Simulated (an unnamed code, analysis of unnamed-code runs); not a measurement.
# V_S (site 2) in SrAl2S4 (Cccm), charge +1, part 2 of 2

Aim: the structure, spin and electronic states of V_S (site 2) in SrAl2S4 (Cccm) with charge +1. The model is a cell of 56 host atoms with 1 S taken out.

unnamed code; plane-wave PAW DFT, LDA; relaxation and single points of a defect supercell at fixed charge in a uniform background.

So far: The starting structure; Geometry, LDA.

### Step 3. Single point

Level of this step: plane-wave PAW DFT, LDA; single point of a charged defect supercell on the structure relaxed with LDA (unnamed code).

This run also reports how far each state near the gap is spread, and the spin density at the nuclei.

qp1_M1.point/input.yaml

```yaml
crystal:
  checkpoint: "../qp1_M1.relax_smeared.run"
  host: checkpoint
total_charge: 1
basis:
  ecutwfc: 420
  xc_grid: 2
hamiltonian:
  xc: lda
kpoints:
  mp_grid: { grid: [1, 1, 1] }
magnetization:
  spin_polarized: true
  initial_magnetization: 1
  spin_locking: { lock_magnetization: hard }
scf:
  occupations: { method: fermi_dirac, width: 0.01 }
  max_iter: 80
output:
  forces: true
  eigenvalues: true
  charged_corrections:
    epsilon: [5.15, 4.65, 4.64]
    static_epsilon: [9.32, 8.46, 7.92]
    defect_position: [0.416698, 0.416698, 0.833302]
  eigenstates: { localisation: true }
  populations: true
  efg: {}
  band_densities: [{ bands: [v1, v1] }, { bands: [c1, c1] }]
  write_density: true
  write_potential: true
  volumetric_format: npy
  elf: true
checkpoint:
  write: "../qp1_M1.point.run"
  compress: false
  write_wavefunctions: false
  write_every: 100000
```

Started as:

```
$ dft run input.yaml --threads 4 --pin off --max-ram 7536MiB --backend cpu --events-out ev --progress --plain --runs-dir out
```

Numbers of over 12 decimals in the logs are rounded to 6 here.

Output:

```text
[...]
crystal.checkpoint: the structure is that of <dir>, a `relax` run, at its step 6: its result, under lda at a charge of 1 e; 55 atoms read, 0 with a starting moment; no density is read with it (checkpoint.read); crystal.structure_sha256 for this input is
Sr: output.efg is read without spin–orbit coupling, which moves field gradients at and beside such atoms by some per cent and up to a factor of two; PAW files take it under magnetization.noncollinear and magnetization.spin_orbit
[...]
Crystal: 55 atoms, lattice volume = 1231.719 Å³
Basis set: ecut = 420 eV, 24079 PW (Γ), exchange–correlation on 200×160×160 points (8 copies of the dense FFT grid, shifted against one another)
Bands: 212, of which v1, the nominal top of the filled ones, is band 157 counted from 1 (156 counted from 0)
Symmetry: 1 space group operations
[...]
k-points: 1
[...]
Starting moments: Σ|m| = 1 μB on 55 of 55 sites
[...]
SCF iter   1: F=—  HF=-62816.273625 eV  |F-HF|=—  |Δ(HF+E_count)|=         —  Δρ=1.99e-2 (↑1.93e-2 ↓1.99e-2)  dr2=3.42e1  dr2_m=4.31e-2  M=1.000 μB ∫|m|=1.012 μB  β_m=0.30  ethr=3.10e-3  ⟨swp⟩=9.0  Hψ=2502  notcnv=0  defer=2
[...]
SCF iter  10: F=-62802.056674 eV  HF=-62802.056674 eV  |F-HF|=5.62e-9  |Δ(HF+E_count)|=   1.12e-8  Δρ=4.03e-7 (↑4.03e-7 ↓3.90e-7)  dr2=1.51e-8  dr2_m=3.08e-11  M=1.000 μB ∫|m|=1.032 μB  ethr=3.19e-11  ⟨swp⟩=20.5  Hψ=4352  notcnv=0
SCF 1 converged in 10 iterations: F = -62802.056674 eV  dr2 = 1.51e-8
[...]
SCF converged after 10 iterations
Stability checked in part: among states of this total moment the steps that led to this state did not find it unstable. No probe was made; neither looks for a lower state of another moment (fixed_total_moment; see scf.lower_state_search)
Magnetization: 1.0000 μB (157.0000 up, 156.0000 down)
Absolute magnetization: 1.0344 μB (∫|ρ↑−ρ↓|, with the PAW one-centre terms)
[...]
Per-site moments (μB) at R_I (Å): [(0.000981835, 1.241448), (0.000593241, 1.235381), (0.000985291, 1.241256), [... 52 left out ...]
Free energy (F): -62802.056674 eV
[...]
Internal energy: -62802.056674 eV  (E = F + TS)
E sigma→0 (E₀):  -62802.056674 eV
Fermi energy:    5.648791 (↑ 6.538047, ↓ 5.262010) eV
[...]
--- Forces (eV/Å), atoms counted from 1 ---
  atom   1  Sr    -0.00161333    -0.00211473    -0.00135345
  atom   2  Sr    -0.00086172     0.00012587     0.00199357
  [... 3 atoms left out ...]
  atom   6  Sr    -0.00254835     0.00383461    -0.00457844
  [... 1 atom left out ...]
  atom   8  Sr     0.00277156    -0.00483887    -0.00571564
  [... 3 atoms left out ...]
  atom  12  Al    -0.00096442    -0.00688957     0.00516521
  [... 1 atom left out ...]
  atom  14  Al     0.00193236     0.00673568    -0.00099903
  [... 3 atoms left out ...]
  atom  18  Al     0.00125255     0.00050185     0.00427596
  [... 9 atoms left out ...]
  atom  28  S      0.00594215    -0.00118257     0.00282350
  [... 1 atom left out ...]
  atom  30  S     -0.00461418     0.00057665     0.00222549
  [... 17 atoms left out ...]
  atom  48  S      0.00096448     0.00082320    -0.00245089
  atom  49  S      0.00133031     0.00052061     0.00053946
  [... 2 atoms left out ...]
  atom  52  S     -0.00153309    -0.00018312    -0.00137273
  [... 3 atoms left out ...]
  max |Σ_I F_I| component: 4.09e-6 eV/Å
--- PAW observables at the nuclei: V_zz in 10²¹ V/m², potentials from the cell's mean, atoms counted from 1 ---
  [... 10 lines on atoms farther from the defect left out ...]
  atom   6  Sr V_zz =    +5.209393   η = 0.6187   by run symmetry: allowed
            electrostatic potential = -5506.837384 V   contact ρ = 399264.434483 e/Å³   contact ρ_s (e/Å³): all electrons +0.040895, valence +0.040878
  [... 2 lines on atoms farther from the defect left out ...]
  atom   8  Sr V_zz =    +5.212340   η = 0.6237   by run symmetry: allowed
[...]
atom  12  Al V_zz =    +3.844612   η = 0.5343   by run symmetry: allowed
[...]
atom  14  Al V_zz =    +3.879637   η = 0.5343   by run symmetry: allowed
[...]
atom  18  Al V_zz =    -1.311712   η = 0.3260   by run symmetry: allowed
[...]
atom  28  S  V_zz =    +5.502296   η = 0.9293   by run symmetry: allowed
[...]
atom  30  S  V_zz =    +5.498881   η = 0.9281   by run symmetry: allowed
[...]
atom  48  S  V_zz =    -7.481311   η = 0.4431   by run symmetry: allowed
[...]
atom  49  S  V_zz =    -5.387995   η = 0.5119   by run symmetry: allowed
[...]
atom  52  S  V_zz =    -5.392991   η = 0.5061   by run symmetry: allowed
[...]
F Makov-Payne    = n/a  (the rows are of the electrons' constant alone; dft place-levels tells what screens the charge)
[...]
--- Band table (eV) ---
[...]
--- Löwdin populations: 55 sites ---
  site symbol       q [e]    m [muB]
     0     Sr      8.3139     0.0023
     1     Sr      8.3110     0.0044
  [... 3 atoms left out ...]
     5     Sr      8.3094     0.0077
  [... 1 atom left out ...]
     7     Sr      8.3094     0.0077
  [... 3 atoms left out ...]
    11     Al      2.5621     0.3111
  [... 1 atom left out ...]
    13     Al      2.5607     0.3082
  [... 3 atoms left out ...]
    17     Al      2.4535     0.0004
  [... 9 atoms left out ...]
    27      S      6.5216     0.0267
  [... 1 atom left out ...]
    29      S      6.5213     0.0265
  [... 17 atoms left out ...]
    47      S      6.4650     0.1624
    48      S      6.5674     0.0026
  [... 2 atoms left out ...]
    51      S      6.5673     0.0026
  [... 3 atoms left out ...]
  spilling = 0.012707 (of n_electrons = 313.000000)
--- Band densities, each state counted as filled ---
  window                                       electrons  max residual (eV)  cut levels
  bands: [v1, v1]                    1.000000 + 1.000000             2.9e-4           0
  bands: [c1, c1]                    1.000000 + 1.000000             4.9e-4           0
```

Wall time 33 s (4 threads of Intel Xeon Platinum 8375C at 2.90GHz (Ice Lake), shared host); peak memory 1.8 GiB.

States next to the filling edge at the first k-point, on the run's own zero (eigenstates.tsv). The participation number counts the atoms that a state is spread over, of 55; bands count from 0.

```
spin  band  energy (eV)  occupation  participation  largest share on  share
down   150        4.237        1.00           36.4               S41   0.04
down   151        4.241        1.00           16.3               S54   0.11
down   152        4.330        1.00           29.2               S47   0.08
down   153        4.392        1.00           17.9               S53   0.11
down   154        4.495        1.00           19.2               S53   0.07
down   155        4.553        1.00           19.1               S36   0.07
down   156        5.971        0.00            6.3              Al12   0.26
down   157        8.113        0.00            9.1              Al14   0.22
down   158        8.185        0.00           39.5               Sr6   0.05
down   159        8.430        0.00           47.4               Sr6   0.04
down   160        8.452        0.00           49.0               Al9   0.03
  up   151        4.232        1.00           36.0               S44   0.04
  up   152        4.325        1.00           28.6               S47   0.08
  up   153        4.384        1.00           18.0               S53   0.11
  up   154        4.493        1.00           19.2               S53   0.07
  up   155        4.552        1.00           19.1               S36   0.07
  up   156        5.327        1.00            6.3              Al12   0.25
  up   157        7.750        0.00            7.0              Al14   0.25
  up   158        8.175        0.00           39.7               Sr6   0.05
  up   159        8.417        0.00           47.3               Sr6   0.04
  up   160        8.418        0.00           46.9               Sr8   0.04
  up   161        8.542        0.00           30.9              Al14   0.07
```

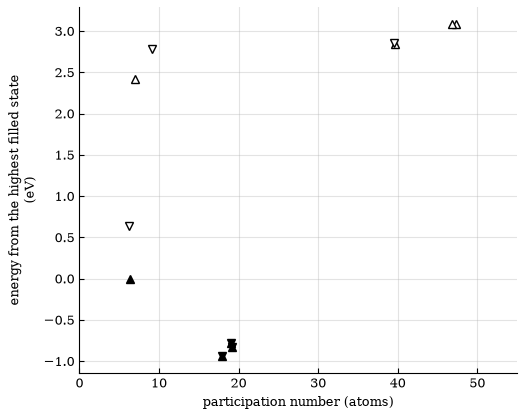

States next to the filling edge at the first k-point: energy against spread. Filled marks are occupied, open marks empty; triangles up and down are the spins.

Under LDA at the zone centre alone, the highest filled state is spin up, spread over 6 of 55 atoms, and the lowest empty one, 0.64 eV above it, is spin down, spread over 6 of 55 atoms.

Valence electrons by atom (Löwdin), nearest atoms first, with the excess over far atoms of the same element, which can also hold differences between inequivalent host sites (the log counts sites from 0):

```
atom  distance from the centre (Å)  electrons  excess
Al12                          2.35      2.562   0.102
Al14                          2.37      2.561   0.101
 Sr8                          3.18      8.309  -0.004
 Sr6                          3.20      8.309  -0.004
 S52                          3.36      6.567   0.012
 S49                          3.38      6.567   0.012
 S48                          3.52      6.465  -0.090
 S28                          3.65      6.522  -0.034
```

The largest moments in the atoms' spheres: S48 0.10, Al12 0.05, Al14 0.05, S28 0.02, S30 0.02, S31 0.01 μB.

Isotropic hyperfine couplings from the contact spin densities (Fermi contact term with core polarisation, no dipolar part), the largest:

```
atom  isotope  distance from the centre (Å)  contact spin density (e/Å³)  A (MHz)
Al12     27Al                          2.35                         1.07    184.7
Al14     27Al                          2.37                         1.05    181.0
 S48      33S                          3.52                        0.178      9.0
 S45      33S                          6.77                        0.166      8.4
 S27      33S                          6.91                        0.136      6.9
 S29      33S                          6.92                        0.136      6.9
Al16     27Al                          5.66                       0.0395      6.8
Al10     27Al                          5.68                       0.0393      6.8
 S31      33S                          3.85                        0.105      5.3
 S25      33S                          3.85                        0.104      5.3
```

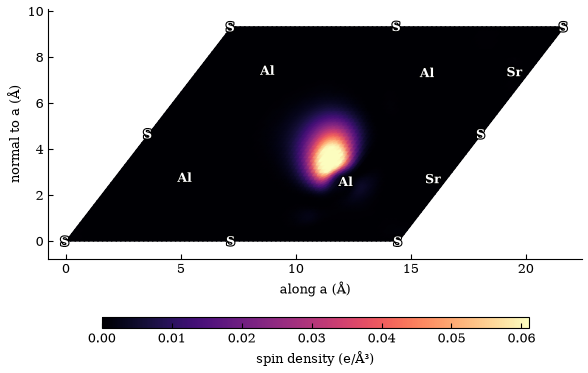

Spin density in the ac plane at fractional y = 0.417, through the centre, with atoms of Sr and Al and S within 0.45 Å of it.

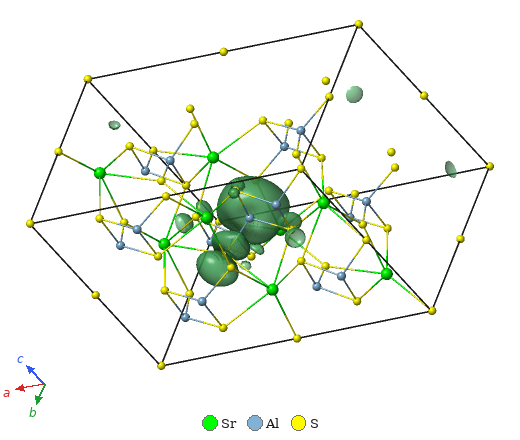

Surface of spin density = 0.0066 e/Å³, which holds about 70 % of the integral of its size. Bonds to atoms that aren't drawn are left out.

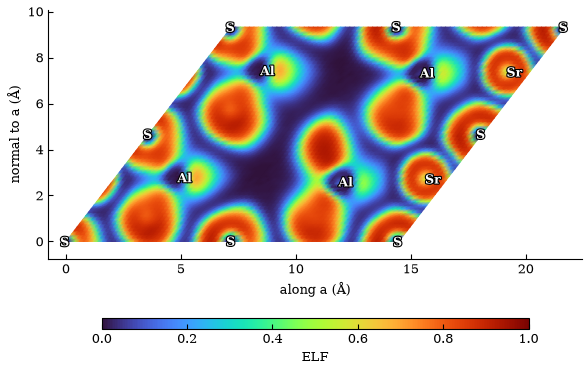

ELF in the ac plane at fractional y = 0.417, through the centre, with atoms of Sr and Al and S within 0.45 Å of it. It is the smooth field of the valence electrons, not physical close to the nuclei.

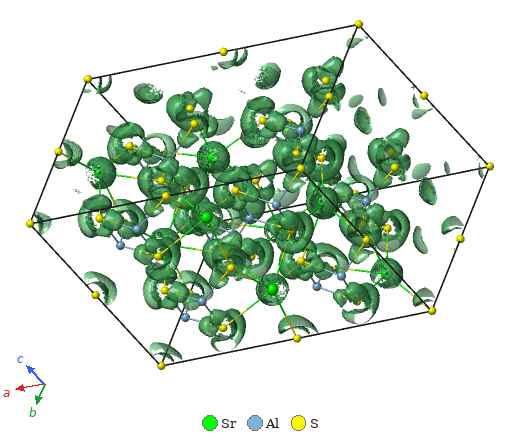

Surface of ELF = 0.85. Bonds to atoms that aren't drawn are left out.

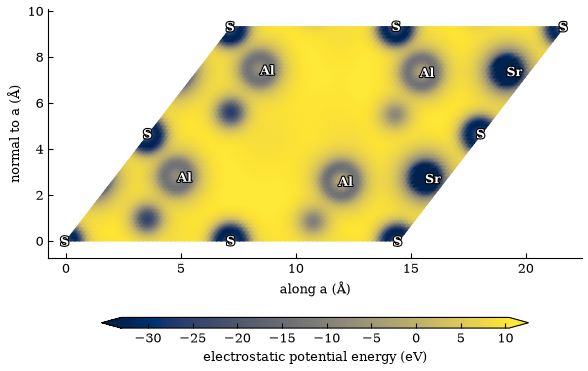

Electrostatic potential energy in the ac plane at fractional y = 0.417, through the centre, with atoms of Sr and Al and S within 0.45 Å of it. With pseudopotentials it is smooth inside the atoms' cores, unlike the true potential.

From the caveats of place-levels on the LDA run of this state at the zone centre alone, each cut to its opening words:

- charge +1 (1 μB): its only k-point is the zone centre, where a defect's energies can be off by tenths of an eV or more
- charge +1 (1 μB): its displacements don't fall off away from the defect: farther atoms stand 0.028 Å off the host's places

### Step 4. Results

* charge: +1
* total moment: 1.00 μB, locked in the input
* energy gained in the first finished relaxation of this state as set up: 1.68 eV, from the randomly displaced start
* largest displacement from the ideal sites: 0.14 Å
* atoms nearest to the centre: Al 2.35, Al 2.37, Sr 3.18, Sr 3.20, S 3.36, S 3.38 Å
* highest filled state at the first k-point: spin up, spread over 6 of 55 atoms
* lowest empty state at the first k-point: 0.64 eV above it, spin down, spread over 6 of 55 atoms
* largest contact hyperfine coupling: 185 MHz (27Al, Al12)

What this shows: At charge +1 the cell relaxes by 1.68 eV from its start (a figure that depends in part on that start) in its first finished relaxation; after the last one (LDA) atoms stand up to 0.14 Å from the ideal sites; at the first k-point the highest filled state is spread over 6 of 55 atoms and the lowest empty one lies 0.64 eV above it. place-levels (LDA) holds charge +1 at 1 μB. The energy fell by 1.677 eV from the randomly displaced start; against the sites as typed, Al14 ends farthest off, by 0.14 Å, once the mean shift is taken out. Against a neutral run at the same places, place-levels reads the difference in charge as narrow (1.31 Å where it is widest against the cell, wide from 1.58 Å); the carrier so read can be that of either run. What this leaves open: sampling at the zone centre alone can move energies of charged and open-shell states by tenths of an eV or more in cells of this size; LDA makes the gap too small and tends to spread out bound carriers.

[Logs are printed without paths, hosts, clocks, repeated set-up lines and the standing remarks that a program may print on its own settings, such as how far it seeks lower states.]

[Hosts, paths, dates, database ids (printed as entryN), source tags and the programs' standing remarks are cut or masked in the printed files.]

[A defect's name tells the site on which it was built; relaxed atoms can leave that site.]

[For some hosts the program warned that the k-mesh of the response run may be too coarse for force constants and the static dielectric constant; such warnings are not shown here.]
